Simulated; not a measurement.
# CrN: which moments are parallel?

CrN in the orthorhombic space group Pmmn. Collinear spins, PBEsol+U. Red arrows stand for moments up, blue ones for moments down; the arrows' direction in space is only a way to draw them. Other atoms are drawn small. Thin lines mark a cell that repeats in the calculation.

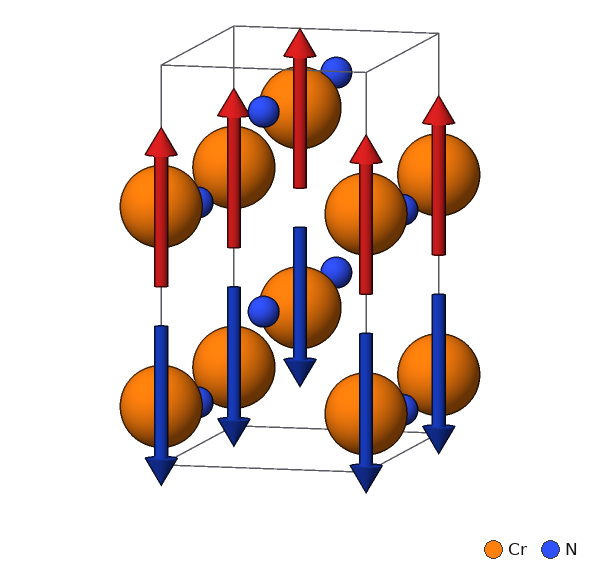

The Cr atoms carry 2.49 μB each, as the program attributes them to the atoms. Counted once each, as many moments point up as down, so the order is antiferromagnetic; the picture shows some atoms more than once. Seen from any one Cr atom, all four Cr at 2.81 Å are parallel; both Cr at 2.86 Å are antiparallel; both Cr at 3.00 Å are parallel. Whether this order is the lowest in energy takes runs of other orders to tell.

Measured cost: 16 s on 4 threads of Arm Neoverse V2, shared host (SCF, PBEsol+U, spin-polarised, CrN, 8 atoms, k-mesh 8×6×4, cutoff 420 eV).
